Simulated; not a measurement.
## CCl3GeNO: molecular dynamics (part 1 of 2)

System: CCl3GeNO, SMILES O=C=[N][Ge]([Cl])([Cl])[Cl].
Method: RKS PBE-d3bjatm/6-31G*.

The geometry comes from this level: PBE0-D4/def2-TZVP. Figures and captions count atoms from 1; the log counts them from 0 in places.

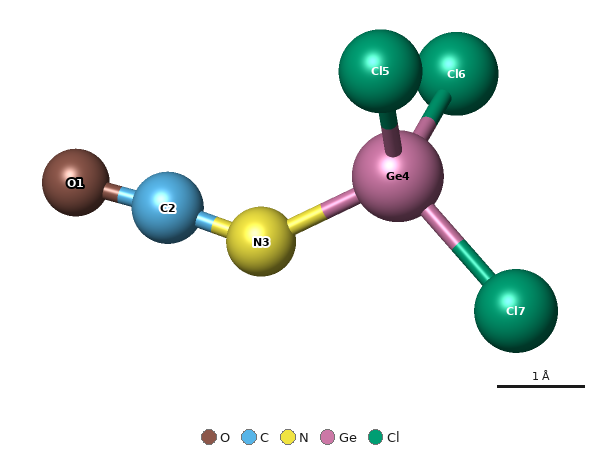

Figure 1. The starting structure (ball-and-stick view, seen at a tilt; atoms are numbered from 1 in the order of the input). Sticks mark near contacts.

**Input file**
```yaml
crystal:
  periodic: [false, false, false]
  atoms:
    - {symbol: O, position_ang: [0.400212, 2.605430, 1.369740]}
    - {symbol: C, position_ang: [0.147460, 1.768484, 0.610050]}
    - {symbol: N, position_ang: [-0.142371, 0.960965, -0.239582]}
    - {symbol: Ge, position_ang: [-0.095488, -0.832524, -0.392695]}
    - {symbol: Cl, position_ang: [-1.458230, -1.710105, 0.970519]}
    - {symbol: Cl, position_ang: [1.858261, -1.548430, 0.006621]}
    - {symbol: Cl, position_ang: [-0.648644, -1.311921, -2.370154]}
basis:
  gaussian: {orbitals: "6-31G*"}
hamiltonian: {xc: {name: PBE}, dispersion: d3bjatm}
md: {timestep: 0.5 fs, n_steps: 50, ensemble: nve, temperature: 1000, initial_velocities: maxwell_boltzmann, seed: 49}
```

Hardware: 4 threads of Arm Neoverse V2, 23 GiB of memory available, shared host.

Command:
```bash
dft run in.yaml --threads 4 --pin off --events-out ev --progress --plain --max-ram 11315MiB
```

**Log**
```
Functional definition: PBE
  name "PBE"
  cite "Perdew, Burke & Ernzerhof, Phys. Rev. Lett. 77, 3865 (1996) doi:10.1103/PhysRevLett.77.3865"
  parent pbe
  parameter kappa = 0.804
  parameter beta = 0.06672455060314922
  exchange = pbe_x(kappa = kappa, mu = beta*pi^2/3)
  correlation = pbe_c(beta = beta)
1506 factors; their error is unknown
mean field evaluation 1: about -98619.3356 eV, gradient 6.3e1 eV
mean field evaluation 2: about -98597.7337 eV, gradient 1.2e2 eV
mean field evaluation 4: about -98626.4092 eV, gradient 5.8e0 eV
mean field evaluation 8: about -98626.4814 eV, gradient 1.1e-1 eV
mean field evaluation 16: about -98626.4362 eV, gradient 6.4e-4 eV
mean field -98626.43624194 eV, -3624.4546804916 hartree, gradient 2.1e-5 eV, S^2 0.000000; 0 other end points of the search recorded, 0 dependent functions left out
the calculation of the forces begins
reference -98626.43627627 eV, -3624.4546817534 hartree; 52, 52 occupied and 85, 85 virtual orbitals, 1506 factors
md step     0: t =     0.00 fs  T =  1000.0 K  F+E_penalty+E_count = -98626.70478252 eV  E_kin = 0.646300 eV  conserved = -98626.05848253 eV  (30 SCF iters)
these checks for a lower state are left out or cut short: starts, cluster_reference, orbital_swaps, neighbouring_geometries, increment
1506 factors; their error is unknown
mean field -98626.44940399 eV, -3624.4551641882 hartree, gradient 1.9e-5 eV, S^2 0.000000; 0 other end points of the search recorded, 0 dependent functions left out
the calculation of the forces begins
reference -98626.44943830 eV, -3624.4551654492 hartree; 52, 52 occupied and 85, 85 virtual orbitals, 1506 factors
md step     1: t =     0.50 fs  T =  1020.2 K  F+E_penalty+E_count = -98626.71765958 eV  E_kin = 0.659340 eV  conserved = -98626.05831914 eV  (30 SCF iters)
[... from here on the SCF iterations and repeated set-up lines of each step are left out, up to the last step ...]
md step     2: t =     1.00 fs  T =  1004.4 K  F+E_penalty+E_count = -98626.70703846 eV  E_kin = 0.649153 eV  conserved = -98626.05788558 eV  (31 SCF iters)
md step     3: t =     1.50 fs  T =   962.2 K  F+E_penalty+E_count = -98626.67917361 eV  E_kin = 0.621867 eV  conserved = -98626.05730620 eV  (31 SCF iters)
md step     4: t =     2.00 fs  T =   906.7 K  F+E_penalty+E_count = -98626.64271189 eV  E_kin = 0.585989 eV  conserved = -98626.05672316 eV  (31 SCF iters)
md step     5: t =     2.50 fs  T =   851.4 K  F+E_penalty+E_count = -98626.60652739 eV  E_kin = 0.550275 eV  conserved = -98626.05625243 eV  (31 SCF iters)
md step     6: t =     3.00 fs  T =   807.5 K  F+E_penalty+E_count = -98626.57786349 eV  E_kin = 0.521893 eV  conserved = -98626.05597062 eV  (31 SCF iters)
md step     7: t =     3.50 fs  T =   781.7 K  F+E_penalty+E_count = -98626.56109707 eV  E_kin = 0.505195 eV  conserved = -98626.05590214 eV  (32 SCF iters)
md step     8: t =     4.00 fs  T =   775.6 K  F+E_penalty+E_count = -98626.55731260 eV  E_kin = 0.501291 eV  conserved = -98626.05602132 eV  (32 SCF iters)
md step     9: t =     4.50 fs  T =   786.6 K  F+E_penalty+E_count = -98626.56464765 eV  E_kin = 0.508381 eV  conserved = -98626.05626692 eV  (33 SCF iters)
md step    10: t =     5.00 fs  T =   808.6 K  F+E_penalty+E_count = -98626.57918668 eV  E_kin = 0.522621 eV  conserved = -98626.05656573 eV  (32 SCF iters)
md step    11: t =     5.50 fs  T =   834.3 K  F+E_penalty+E_count = -98626.59607599 eV  E_kin = 0.539223 eV  conserved = -98626.05685308 eV  (33 SCF iters)
md step    12: t =     6.00 fs  T =   856.4 K  F+E_penalty+E_count = -98626.61055264 eV  E_kin = 0.553471 eV  conserved = -98626.05708159 eV  (33 SCF iters)
md step    13: t =     6.50 fs  T =   868.8 K  F+E_penalty+E_count = -98626.61870364 eV  E_kin = 0.561476 eV  conserved = -98626.05722772 eV  (33 SCF iters)
md step    14: t =     7.00 fs  T =   867.4 K  F+E_penalty+E_count = -98626.61788465 eV  E_kin = 0.560598 eV  conserved = -98626.05728623 eV  (33 SCF iters)
md step    15: t =     7.50 fs  T =   850.4 K  F+E_penalty+E_count = -98626.60685259 eV  E_kin = 0.549589 eV  conserved = -98626.05726349 eV  (33 SCF iters)
md step    16: t =     8.00 fs  T =   817.8 K  F+E_penalty+E_count = -98626.58570549 eV  E_kin = 0.528534 eV  conserved = -98626.05717118 eV  (33 SCF iters)
md step    17: t =     8.50 fs  T =   771.6 K  F+E_penalty+E_count = -98626.55572273 eV  E_kin = 0.498701 eV  conserved = -98626.05702176 eV  (33 SCF iters)
md step    18: t =     9.00 fs  T =   715.4 K  F+E_penalty+E_count = -98626.51917116 eV  E_kin = 0.462343 eV  conserved = -98626.05682857 eV  (32 SCF iters)
md step    19: t =     9.50 fs  T =   653.7 K  F+E_penalty+E_count = -98626.47909242 eV  E_kin = 0.422489 eV  conserved = -98626.05660319 eV  (33 SCF iters)
md step    20: t =    10.00 fs  T =   592.2 K  F+E_penalty+E_count = -98626.43907145 eV  E_kin = 0.382708 eV  conserved = -98626.05636378 eV  (33 SCF iters)
md step    21: t =    10.50 fs  T =   536.6 K  F+E_penalty+E_count = -98626.40293651 eV  E_kin = 0.346804 eV  conserved = -98626.05613293 eV  (33 SCF iters)
md step    22: t =    11.00 fs  T =   492.7 K  F+E_penalty+E_count = -98626.37438312 eV  E_kin = 0.318446 eV  conserved = -98626.05593754 eV  (34 SCF iters)
md step    23: t =    11.50 fs  T =   465.3 K  F+E_penalty+E_count = -98626.35652887 eV  E_kin = 0.300723 eV  conserved = -98626.05580599 eV  (34 SCF iters)
md step    24: t =    12.00 fs  T =   457.5 K  F+E_penalty+E_count = -98626.35145224 eV  E_kin = 0.295687 eV  conserved = -98626.05576532 eV  (34 SCF iters)
md step    25: t =    12.50 fs  T =   470.3 K  F+E_penalty+E_count = -98626.35979050 eV  E_kin = 0.303960 eV  conserved = -98626.05583083 eV  (34 SCF iters)
md step    26: t =    13.00 fs  T =   502.1 K  F+E_penalty+E_count = -98626.38050235 eV  E_kin = 0.324500 eV  conserved = -98626.05600244 eV  (34 SCF iters)
md step    27: t =    13.50 fs  T =   548.7 K  F+E_penalty+E_count = -98626.41086184 eV  E_kin = 0.354595 eV  conserved = -98626.05626669 eV  (34 SCF iters)
md step    28: t =    14.00 fs  T =   603.6 K  F+E_penalty+E_count = -98626.44669669 eV  E_kin = 0.390101 eV  conserved = -98626.05659535 eV  (34 SCF iters)
md step    29: t =    14.50 fs  T =   659.0 K  F+E_penalty+E_count = -98626.48285268 eV  E_kin = 0.425902 eV  conserved = -98626.05695021 eV  (34 SCF iters)
md step    30: t =    15.00 fs  T =   706.4 K  F+E_penalty+E_count = -98626.51381404 eV  E_kin = 0.456526 eV  conserved = -98626.05728766 eV  (34 SCF iters)
md step    31: t =    15.50 fs  T =   737.8 K  F+E_penalty+E_count = -98626.53440733 eV  E_kin = 0.476843 eV  conserved = -98626.05756404 eV  (34 SCF iters)
md step    32: t =    16.00 fs  T =   747.0 K  F+E_penalty+E_count = -98626.54051672 eV  E_kin = 0.482780 eV  conserved = -98626.05773644 eV  (34 SCF iters)
md step    33: t =    16.50 fs  T =   730.3 K  F+E_penalty+E_count = -98626.52975804 eV  E_kin = 0.471990 eV  conserved = -98626.05776836 eV  (34 SCF iters)
md step    34: t =    17.00 fs  T =   687.6 K  F+E_penalty+E_count = -98626.50203396 eV  E_kin = 0.444397 eV  conserved = -98626.05763671 eV  (34 SCF iters)
md step    35: t =    17.50 fs  T =   622.8 K  F+E_penalty+E_count = -98626.45986661 eV  E_kin = 0.402528 eV  conserved = -98626.05733821 eV  (34 SCF iters)
md step    36: t =    18.00 fs  T =   543.8 K  F+E_penalty+E_count = -98626.40838337 eV  E_kin = 0.351481 eV  conserved = -98626.05690240 eV  (34 SCF iters)
md step    37: t =    18.50 fs  T =   461.7 K  F+E_penalty+E_count = -98626.35480332 eV  E_kin = 0.298410 eV  conserved = -98626.05639364 eV  (32 SCF iters)
md step    38: t =    19.00 fs  T =   389.1 K  F+E_penalty+E_count = -98626.30736574 eV  E_kin = 0.251454 eV  conserved = -98626.05591190 eV  (32 SCF iters)
md step    39: t =    19.50 fs  T =   337.6 K  F+E_penalty+E_count = -98626.27376653 eV  E_kin = 0.218198 eV  conserved = -98626.05556832 eV  (33 SCF iters)
md step    40: t =    20.00 fs  T =   315.6 K  F+E_penalty+E_count = -98626.25942778 eV  E_kin = 0.203970 eV  conserved = -98626.05545803 eV  (32 SCF iters)
md step    41: t =    20.50 fs  T =   325.6 K  F+E_penalty+E_count = -98626.26606414 eV  E_kin = 0.210438 eV  conserved = -98626.05562588 eV  (33 SCF iters)
md step    42: t =    21.00 fs  T =   363.6 K  F+E_penalty+E_count = -98626.29103836 eV  E_kin = 0.234994 eV  conserved = -98626.05604405 eV  (32 SCF iters)
md step    43: t =    21.50 fs  T =   419.6 K  F+E_penalty+E_count = -98626.32780053 eV  E_kin = 0.271180 eV  conserved = -98626.05662023 eV  (32 SCF iters)
md step    44: t =    22.00 fs  T =   479.8 K  F+E_penalty+E_count = -98626.36734124 eV  E_kin = 0.310120 eV  conserved = -98626.05722166 eV  (32 SCF iters)
md step    45: t =    22.50 fs  T =   530.1 K  F+E_penalty+E_count = -98626.40028068 eV  E_kin = 0.342575 eV  conserved = -98626.05770522 eV  (32 SCF iters)
md step    46: t =    23.00 fs  T =   558.7 K  F+E_penalty+E_count = -98626.41906500 eV  E_kin = 0.361105 eV  conserved = -98626.05796043 eV  (32 SCF iters)
md step    47: t =    23.50 fs  T =   559.8 K  F+E_penalty+E_count = -98626.41971079 eV  E_kin = 0.361783 eV  conserved = -98626.05792783 eV  (32 SCF iters)
md step    48: t =    24.00 fs  T =   534.0 K  F+E_penalty+E_count = -98626.40273315 eV  E_kin = 0.345120 eV  conserved = -98626.05761350 eV  (32 SCF iters)
md step    49: t =    24.50 fs  T =   488.9 K  F+E_penalty+E_count = -98626.37304152 eV  E_kin = 0.315950 eV  conserved = -98626.05709128 eV  (32 SCF iters)
these checks for a lower state are left out or cut short: starts, cluster_reference, orbital_swaps, neighbouring_geometries, increment
1506 factors; their error is unknown
mean field -98626.08755820 eV, -3624.4418666006 hartree, gradient 2.5e-5 eV, S^2 0.000000; 0 other end points of the search recorded, 0 dependent functions left out
the calculation of the forces begins
reference -98626.08759305 eV, -3624.4418678815 hartree; 52, 52 occupied and 85, 85 virtual orbitals, 1506 factors
1506 factors; their error is unknown
mean field evaluation 416: about -98626.0876 eV, gradient 2.5e-5 eV
mean field -98626.08755820 eV, -3624.4418666006 hartree, gradient 2.5e-5 eV, S^2 0.000000; 1 other end points of the search recorded, 0 dependent functions left out
the calculation of the forces begins
reference -98626.08759305 eV, -3624.4418678815 hartree; 52, 52 occupied and 85, 85 virtual orbitals, 1506 factors
md step    50: t =    25.00 fs  T =   436.8 K  F+E_penalty+E_count = -98626.33878504 eV  E_kin = 0.282297 eV  conserved = -98626.05648799 eV  (31 SCF iters)
```

Run time: the run behind this (7 atoms in its input) took 91 s of wall time on 4 threads of Arm Neoverse V2. The machine was shared, so the time is rough. The program was a development build.
